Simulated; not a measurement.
Input file:

```
crystal:
  lattice:
    - [2.7058, 0.0, 0.0]
    - [-1.3529, 2.3432915376, 0.0]
    - [0.0, 0.0, 4.2819]
  atoms:
    - { symbol: Ru, position: [0.6666666667, 0.3333333333, 0.75] }
    - { symbol: Ru, position: [0.3333333333, 0.6666666667, 0.25] }
hamiltonian:
  xc: hse06
  pseudopotentials: { kind: paw }
kpoints:
  mp_grid: { grid: [6, 6, 4] }
  band_path:
    path:
      - [[0.0, 0.0, 0.0], [0.5, 0.0, 0.0], [0.3333333333, 0.3333333333, 0.0], [0.0, 0.0, 0.0], [0.0, 0.0, 0.5], [0.5, 0.0, 0.5], [0.3333333333, 0.3333333333, 0.5], [0.0, 0.0, 0.5]]
      - [[0.5, 0.0, 0.5], [0.5, 0.0, 0.0]]
      - [[0.3333333333, 0.3333333333, 0.0], [0.3333333333, 0.3333333333, 0.5]]
    npoints: 4
scf:
  occupations: { method: fermi_dirac, width: 0.05 }
  n_extra_bands: 6
output:
  forces: true
  stress: true
  eigenvalues: true
  fatbands: false
  write_density: true
  write_potential: true
  elf: true
  volumetric_format: npy
```

Run with:

```sh
dft run input.yaml --threads 2 --pin off --max-ram 5632MiB --backend cpu --events-out ev --progress --plain --runs-dir out
```

Below, planes, directions and counts refer to the conventional cell (a = 2.71 Å, b = 2.71 Å, c = 4.28 Å, α = 90.00°, β = 90.00°, γ = 120.00°).

Space group P6₃/mmc; computed pressure about −9 GPa in this cell.

Method: Kohn-Sham DFT of a periodic cell, HSE06, built-in PAW.

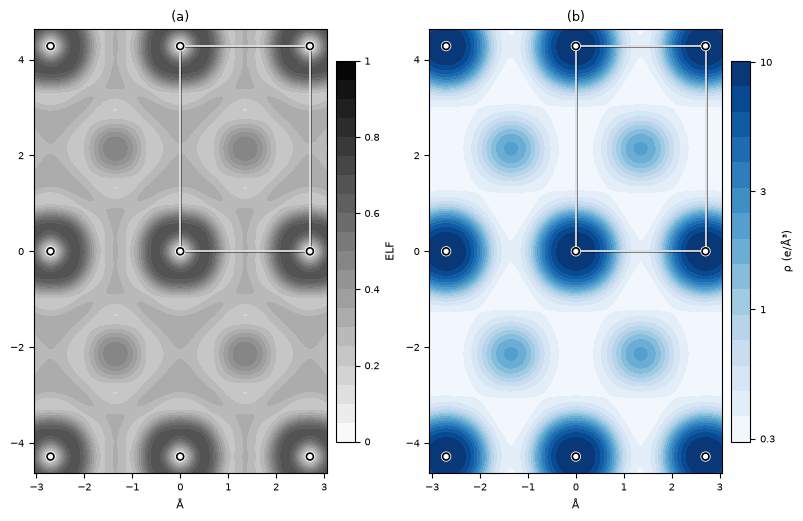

Ru. (a) electron localisation function; (b) valence charge density (pseudo) on the (010) plane of the conventional cell. Circles mark the nuclei in the plane (Ru).

The density is the valence pseudo-density of a PAW calculation; it isn't the true density close to the nuclei.

Question: What do the fields say about this system?

Answer: The section cuts through Ru sites.
Atoms just off the plane (Ru, 0.8 Å away) can leave unmarked features too.
Ru–Ru (2.71 Å): the density is about 0.39 e/Å³ at the midpoint; the ELF is about 0.30 at the midpoint.
Between the atoms the lowest density in this plane is 0.29 e/Å³.
The features right at Ru lie inside the PAW spheres, where the map follows smoothed inner orbitals and isn't to be read closely.

Timing: the HSE06 band structure behind this (2 atoms in its input) took 47 s of wall time on 2 threads of Intel Xeon Platinum 8581C (Emerald Rapids), with a peak memory of 0.78 GiB. The host was shared with other jobs. The program was a development build.
